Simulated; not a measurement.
**Molecular dynamics of GeInH$_{3}$ClF (part 1 of 3)**

- system: GeInH$_{3}$ClF, SMILES [F][In]([Cl])[GeH3]
- method: RKS PBE/def2-SVP

The geometry comes from this level: PBE0-D4/def2-TZVP. Figures and captions count atoms from 1; the log counts them from 0 in places.

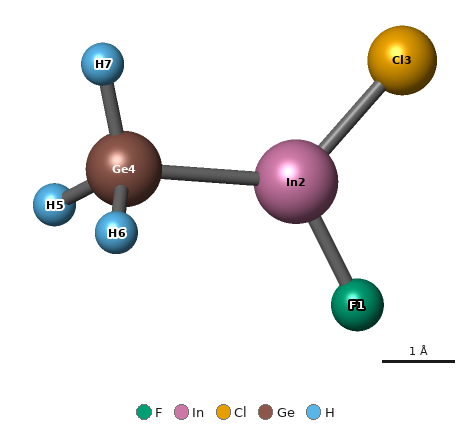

*The input geometry (ball-and-stick view, seen at a tilt; atoms are numbered from 1 in the order of the input). Sticks mark near contacts.*

Bond lengths as drawn: Cl–In 2.32 Å, F–In 1.95 Å, Ge–H 1.53 Å and Ge–In 2.58 Å.

**Results in brief**

```tsv
quantity	value
outcome	finished
mean temperature over the second half	942 K
trajectory	50 steps, 50 fs
ensemble	nvt_langevin
temperature in the input	1500 K
time step	1 fs
potential energy (last step)	−76952.5227 eV
SCF solution under orbital rotations (last step)	stable
largest force (length of the vector) (last step)	1.701 eV/Å
dipole moment (last step)	4.90 D
hardware	4 threads of Arm Neoverse V1, 23 GiB of memory available, shared host
wall time	58 s (CPU time 3.6 min)
peak memory	0.42 GiB
```

So short a trajectory is not equilibrated. The logged temperature at the start can lie below the typed one, since it is counted over all degrees of freedom. The temperature stays far from the 1500 K of the thermostat over the second half: the run isn't equilibrated.

**Input**
```yaml
crystal:
  periodic: [false, false, false]
  atoms:
    - {symbol: F, position_ang: [-0.120327, -2.369574, 1.648674]}
    - {symbol: In, position_ang: [0.697990, -0.864093, 0.722281]}
    - {symbol: Cl, position_ang: [2.985604, -0.913909, 1.111858]}
    - {symbol: Ge, position_ang: [-0.690110, 0.804732, -0.670877]}
    - {symbol: H, position_ang: [-1.212084, 0.068467, -1.910697]}
    - {symbol: H, position_ang: [-1.864457, 1.295997, 0.183157]}
    - {symbol: H, position_ang: [0.203382, 1.978390, -1.084397]}
basis:
  gaussian: {orbitals: def2-SVP}
hamiltonian: {xc: {name: PBE}}
md: {timestep: 1 fs, n_steps: 50, ensemble: nvt_langevin, temperature: 1500, initial_velocities: maxwell_boltzmann, friction: 0.01, seed: 911}
```

Launch command:
```bash
dft run in.yaml --threads 4 --pin off --events-out ev --progress --plain --max-ram 10444MiB
```

**The program's output**
```
Functional definition: PBE
  name "PBE"
  cite "Perdew, Burke & Ernzerhof, Phys. Rev. Lett. 77, 3865 (1996) doi:10.1103/PhysRevLett.77.3865"
  parent pbe
  parameter kappa = 0.804
  parameter beta = 0.06672455060314922
  exchange = pbe_x(kappa = kappa, mu = beta*pi^2/3)
  correlation = pbe_c(beta = beta)
1184 factors; their error is unknown
mean field evaluation 1: about -76949.0550 eV, gradient 4.8e1 eV
mean field evaluation 2: about -76849.1612 eV, gradient 2.2e2 eV
mean field evaluation 4: about -76952.4174 eV, gradient 1.8e1 eV
mean field evaluation 8: about -76953.1972 eV, gradient 9.4e-2 eV
mean field evaluation 16: about -76953.1372 eV, gradient 5.6e-5 eV
mean field -76953.13718373 eV, -2827.9756307922 hartree, gradient 5.6e-5 eV, S^2 0.000000; 0 other end points of the search recorded, 0 dependent functions left out
the calculation of the forces begins
reference -76953.13723470 eV, -2827.9756326654 hartree; 41, 41 occupied and 64, 64 virtual orbitals, 1184 factors
md step     0: t =     0.00 fs  T =  1285.7 K  F+E_penalty+E_count = -76953.13718373 eV  E_kin = 1.163340 eV  (26 SCF iters)
these checks for a lower state are left out or cut short: starts, cluster_reference, orbital_swaps, neighbouring_geometries, increment
1184 factors; their error is unknown
mean field -76953.11557025 eV, -2827.9748365116 hartree, gradient 8.7e-6 eV, S^2 0.000000; 0 other end points of the search recorded, 0 dependent functions left out
the calculation of the forces begins
reference -76953.11562123 eV, -2827.9748383852 hartree; 41, 41 occupied and 64, 64 virtual orbitals, 1184 factors
md step     1: t =     1.00 fs  T =  1307.2 K  F+E_penalty+E_count = -76953.11557025 eV  E_kin = 1.182764 eV  (28 SCF iters)
[... from here on the SCF iterations and repeated set-up lines of each step are left out, up to the last step ...]
md step     2: t =     2.00 fs  T =  1283.1 K  F+E_penalty+E_count = -76953.07107871 eV  E_kin = 1.161006 eV  (28 SCF iters)
md step     3: t =     3.00 fs  T =  1165.5 K  F+E_penalty+E_count = -76953.01554164 eV  E_kin = 1.054560 eV  (27 SCF iters)
md step     4: t =     4.00 fs  T =  1096.1 K  F+E_penalty+E_count = -76952.95877675 eV  E_kin = 0.991817 eV  (28 SCF iters)
md step     5: t =     5.00 fs  T =   978.9 K  F+E_penalty+E_count = -76952.90320378 eV  E_kin = 0.885707 eV  (28 SCF iters)
md step     6: t =     6.00 fs  T =   956.8 K  F+E_penalty+E_count = -76952.84751696 eV  E_kin = 0.865750 eV  (28 SCF iters)
md step     7: t =     7.00 fs  T =   935.1 K  F+E_penalty+E_count = -76952.78144970 eV  E_kin = 0.846084 eV  (28 SCF iters)
md step     8: t =     8.00 fs  T =   746.8 K  F+E_penalty+E_count = -76952.69643049 eV  E_kin = 0.675719 eV  (28 SCF iters)
md step     9: t =     9.00 fs  T =   566.9 K  F+E_penalty+E_count = -76952.61129531 eV  E_kin = 0.512978 eV  (28 SCF iters)
md step    10: t =    10.00 fs  T =   505.3 K  F+E_penalty+E_count = -76952.55573246 eV  E_kin = 0.457224 eV  (28 SCF iters)
md step    11: t =    11.00 fs  T =   577.1 K  F+E_penalty+E_count = -76952.53017403 eV  E_kin = 0.522194 eV  (28 SCF iters)
md step    12: t =    12.00 fs  T =   613.7 K  F+E_penalty+E_count = -76952.51911306 eV  E_kin = 0.555284 eV  (28 SCF iters)
md step    13: t =    13.00 fs  T =   571.9 K  F+E_penalty+E_count = -76952.51992976 eV  E_kin = 0.517489 eV  (29 SCF iters)
md step    14: t =    14.00 fs  T =   559.2 K  F+E_penalty+E_count = -76952.52140303 eV  E_kin = 0.505963 eV  (29 SCF iters)
md step    15: t =    15.00 fs  T =   693.4 K  F+E_penalty+E_count = -76952.52792271 eV  E_kin = 0.627363 eV  (29 SCF iters)
md step    16: t =    16.00 fs  T =   869.3 K  F+E_penalty+E_count = -76952.54343826 eV  E_kin = 0.786575 eV  (29 SCF iters)
md step    17: t =    17.00 fs  T =   898.5 K  F+E_penalty+E_count = -76952.54807998 eV  E_kin = 0.812937 eV  (28 SCF iters)
md step    18: t =    18.00 fs  T =   842.9 K  F+E_penalty+E_count = -76952.54913197 eV  E_kin = 0.762697 eV  (28 SCF iters)
md step    19: t =    19.00 fs  T =   814.9 K  F+E_penalty+E_count = -76952.54684053 eV  E_kin = 0.737336 eV  (28 SCF iters)
md step    20: t =    20.00 fs  T =   870.2 K  F+E_penalty+E_count = -76952.53527899 eV  E_kin = 0.787397 eV  (28 SCF iters)
md step    21: t =    21.00 fs  T =   858.5 K  F+E_penalty+E_count = -76952.52653327 eV  E_kin = 0.776795 eV  (28 SCF iters)
md step    22: t =    22.00 fs  T =   884.8 K  F+E_penalty+E_count = -76952.51289451 eV  E_kin = 0.800621 eV  (28 SCF iters)
md step    23: t =    23.00 fs  T =   846.3 K  F+E_penalty+E_count = -76952.49691596 eV  E_kin = 0.765784 eV  (28 SCF iters)
md step    24: t =    24.00 fs  T =   872.3 K  F+E_penalty+E_count = -76952.49199206 eV  E_kin = 0.789258 eV  (28 SCF iters)
md step    25: t =    25.00 fs  T =   866.3 K  F+E_penalty+E_count = -76952.50099422 eV  E_kin = 0.783842 eV  (27 SCF iters)
md step    26: t =    26.00 fs  T =   938.8 K  F+E_penalty+E_count = -76952.52574484 eV  E_kin = 0.849444 eV  (27 SCF iters)
md step    27: t =    27.00 fs  T =   916.4 K  F+E_penalty+E_count = -76952.57107213 eV  E_kin = 0.829166 eV  (28 SCF iters)
md step    28: t =    28.00 fs  T =  1016.3 K  F+E_penalty+E_count = -76952.62992666 eV  E_kin = 0.919597 eV  (28 SCF iters)
md step    29: t =    29.00 fs  T =  1175.0 K  F+E_penalty+E_count = -76952.66622157 eV  E_kin = 1.063146 eV  (28 SCF iters)
md step    30: t =    30.00 fs  T =  1301.6 K  F+E_penalty+E_count = -76952.62712907 eV  E_kin = 1.177704 eV  (28 SCF iters)
md step    31: t =    31.00 fs  T =  1028.1 K  F+E_penalty+E_count = -76952.51051070 eV  E_kin = 0.930219 eV  (28 SCF iters)
md step    32: t =    32.00 fs  T =   934.5 K  F+E_penalty+E_count = -76952.40326982 eV  E_kin = 0.845553 eV  (28 SCF iters)
md step    33: t =    33.00 fs  T =   897.7 K  F+E_penalty+E_count = -76952.36847521 eV  E_kin = 0.812225 eV  (28 SCF iters)
md step    34: t =    34.00 fs  T =   885.3 K  F+E_penalty+E_count = -76952.39791904 eV  E_kin = 0.801079 eV  (28 SCF iters)
md step    35: t =    35.00 fs  T =   922.3 K  F+E_penalty+E_count = -76952.43942504 eV  E_kin = 0.834503 eV  (28 SCF iters)
md step    36: t =    36.00 fs  T =   736.6 K  F+E_penalty+E_count = -76952.46271153 eV  E_kin = 0.666495 eV  (28 SCF iters)
md step    37: t =    37.00 fs  T =   782.0 K  F+E_penalty+E_count = -76952.46474336 eV  E_kin = 0.707527 eV  (28 SCF iters)
md step    38: t =    38.00 fs  T =   783.3 K  F+E_penalty+E_count = -76952.44148087 eV  E_kin = 0.708779 eV  (28 SCF iters)
md step    39: t =    39.00 fs  T =   806.2 K  F+E_penalty+E_count = -76952.40148064 eV  E_kin = 0.729498 eV  (28 SCF iters)
md step    40: t =    40.00 fs  T =   755.9 K  F+E_penalty+E_count = -76952.38225427 eV  E_kin = 0.683979 eV  (29 SCF iters)
md step    41: t =    41.00 fs  T =   776.4 K  F+E_penalty+E_count = -76952.40359921 eV  E_kin = 0.702511 eV  (28 SCF iters)
md step    42: t =    42.00 fs  T =   760.2 K  F+E_penalty+E_count = -76952.45377017 eV  E_kin = 0.687800 eV  (28 SCF iters)
md step    43: t =    43.00 fs  T =   822.1 K  F+E_penalty+E_count = -76952.52663904 eV  E_kin = 0.743832 eV  (28 SCF iters)
md step    44: t =    44.00 fs  T =  1025.5 K  F+E_penalty+E_count = -76952.61429246 eV  E_kin = 0.927864 eV  (28 SCF iters)
md step    45: t =    45.00 fs  T =  1150.1 K  F+E_penalty+E_count = -76952.69342337 eV  E_kin = 1.040667 eV  (28 SCF iters)
md step    46: t =    46.00 fs  T =  1131.8 K  F+E_penalty+E_count = -76952.72796817 eV  E_kin = 1.024114 eV  (28 SCF iters)
md step    47: t =    47.00 fs  T =  1129.1 K  F+E_penalty+E_count = -76952.70089652 eV  E_kin = 1.021615 eV  (27 SCF iters)
md step    48: t =    48.00 fs  T =  1096.8 K  F+E_penalty+E_count = -76952.63085147 eV  E_kin = 0.992426 eV  (27 SCF iters)
md step    49: t =    49.00 fs  T =   936.3 K  F+E_penalty+E_count = -76952.56422041 eV  E_kin = 0.847225 eV  (26 SCF iters)
these checks for a lower state are left out or cut short: starts, cluster_reference, orbital_swaps, neighbouring_geometries, increment
1184 factors; their error is unknown
mean field -76952.52262166 eV, -2827.9530460527 hartree, gradient 2.3e-5 eV, S^2 0.000000; 0 other end points of the search recorded, 0 dependent functions left out
the calculation of the forces begins
reference -76952.52267234 eV, -2827.9530479151 hartree; 41, 41 occupied and 64, 64 virtual orbitals, 1184 factors
1184 factors; their error is unknown
mean field evaluation 416: about -76952.5837 eV, gradient 8.0e-2 eV
mean field -76952.52262166 eV, -2827.9530460527 hartree, gradient 2.3e-5 eV, S^2 0.000000; 1 other end points of the search recorded, 0 dependent functions left out
the calculation of the forces begins
reference -76952.52267234 eV, -2827.9530479151 hartree; 41, 41 occupied and 64, 64 virtual orbitals, 1184 factors
md step    50: t =    50.00 fs  T =   923.1 K  F+E_penalty+E_count = -76952.52262166 eV  E_kin = 0.835236 eV  (27 SCF iters)
```

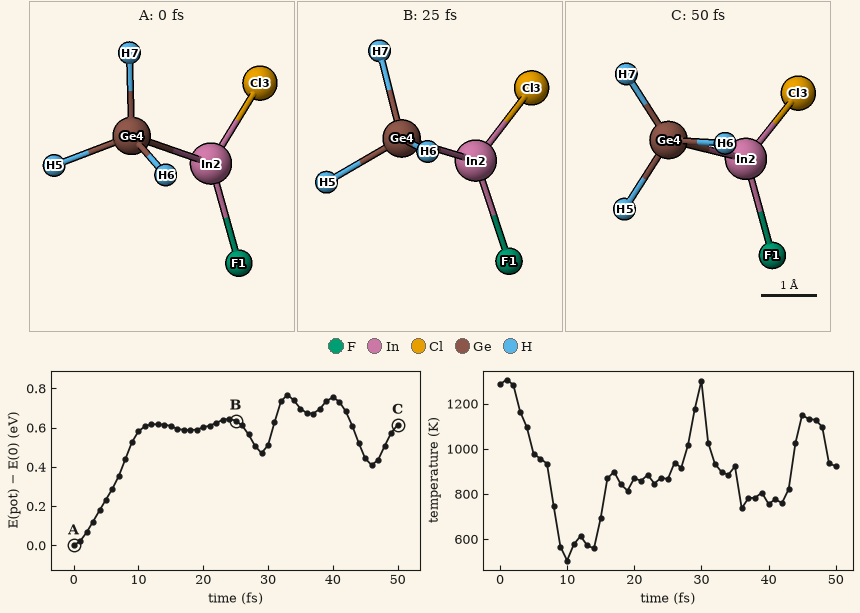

*Frames of the molecular dynamics (ball-and-stick, seen at a tilt) above the curves, on which the letters mark them.*

The trajectory kept here has 51 frames over 50 fs. The temperature starts at 1286 K, ranges from 505 to 1307 K and averages 942 K over the second half. The potential energy ends 0.615 eV above its first value. After an unweighted best fit of the last frame on the first, the root-mean-square displacement is 0.44 Å.

```
Total energy: -76952.52267234 eV, -2827.9530479151 hartree
Atom 0 at     0.192787    -2.329990     1.433502 Å, force    -0.755437    -1.171827     0.503443 eV/Å
Atom 1 at     0.763882    -0.663205     0.656945 Å, force     0.865311     0.380651     0.036729 eV/Å
Atom 2 at     2.966484    -0.772303     1.277894 Å, force     1.303849     0.149533     0.282525 eV/Å
Atom 3 at    -0.730339     0.715872    -0.692375 Å, force    -0.749201    -0.710395     0.283374 eV/Å
Atom 4 at    -1.332808    -0.598475    -1.261154 Å, force    -0.614832     0.455411    -0.199350 eV/Å
Atom 5 at    -1.437791     1.508796     0.384051 Å, force    -0.794530     0.038144     0.359408 eV/Å
Atom 6 at    -0.314870     1.722500    -1.660541 Å, force     0.744840     0.858483    -1.266129 eV/Å
Dipole moment:    -0.520656     0.690060    -0.542214 e Å
```

**Trajectory as extended XYZ (Å, eV, eV/Å), 51 frames, from step=0 to step=50**
```
7
Properties=species:S:1:pos:R:3:forces:R:3 step=0 time_fs=0.0 energy=-76953.13718 temperature=1285.7
F    -0.1203   -2.3696    1.6487   -0.3351  -0.6140   0.3775
In    0.6980   -0.8641    0.7223   -0.2368   0.4767  -0.3671
Cl    2.9856   -0.9139    1.1119    0.6802  -0.0085   0.1109
Ge   -0.6901    0.8047   -0.6709    0.0505  -0.0299   0.0331
H    -1.2121    0.0685   -1.9107   -0.0934  -0.1020  -0.1994
H    -1.8645    1.2960    0.1832   -0.1915   0.0820   0.1218
H     0.2034    1.9784   -1.0844    0.1261   0.1957  -0.0768
7
Properties=species:S:1:pos:R:3:forces:R:3 step=1 time_fs=1.0 energy=-76953.11557 temperature=1307.2
F    -0.1116   -2.3644    1.6425   -0.4075  -0.7615   0.4628
In    0.6955   -0.8602    0.7191    0.0049   0.5510  -0.3397
Cl    2.9907   -0.9121    1.1166    0.5637  -0.0044   0.0862
Ge   -0.6920    0.7972   -0.6667    0.6366   0.1529  -0.1958
H    -1.1805    0.0177   -1.8889   -0.1792  -0.0526  -0.2489
H    -1.8176    1.3246    0.1906   -0.5439   0.1734   0.2923
H     0.2410    1.9670   -1.0755   -0.0747  -0.0587  -0.0569
7
Properties=species:S:1:pos:R:3:forces:R:3 step=2 time_fs=2.0 energy=-76953.07108 temperature=1283.1
F    -0.1033   -2.3599    1.6366   -0.4673  -0.8903   0.5355
In    0.6933   -0.8560    0.7158    0.2331   0.6015  -0.2922
Cl    2.9963   -0.9099    1.1220    0.4465   0.0003   0.0601
Ge   -0.6937    0.7897   -0.6630    1.1280   0.2335  -0.4727
H    -1.1481   -0.0351   -1.8711   -0.2326   0.0431  -0.2241
H    -1.7764    1.3527    0.1947   -0.8455   0.2723   0.4436
H     0.2829    1.9498   -1.0655   -0.2622  -0.2605  -0.0500
7
Properties=species:S:1:pos:R:3:forces:R:3 step=3 time_fs=3.0 energy=-76953.01554 temperature=1165.5
F    -0.0955   -2.3577    1.6313   -0.5023  -0.9758   0.5807
In    0.6912   -0.8518    0.7124    0.4386   0.6094  -0.2135
Cl    3.0028   -0.9077    1.1270    0.3206   0.0060   0.0313
Ge   -0.6955    0.7829   -0.6601    1.4796   0.2489  -0.6534
H    -1.1155   -0.0846   -1.8524   -0.2927   0.1263  -0.2144
H    -1.7394    1.3855    0.1974   -1.0604   0.3478   0.5438
H     0.3237    1.9241   -1.0533   -0.3834  -0.3628  -0.0743
```
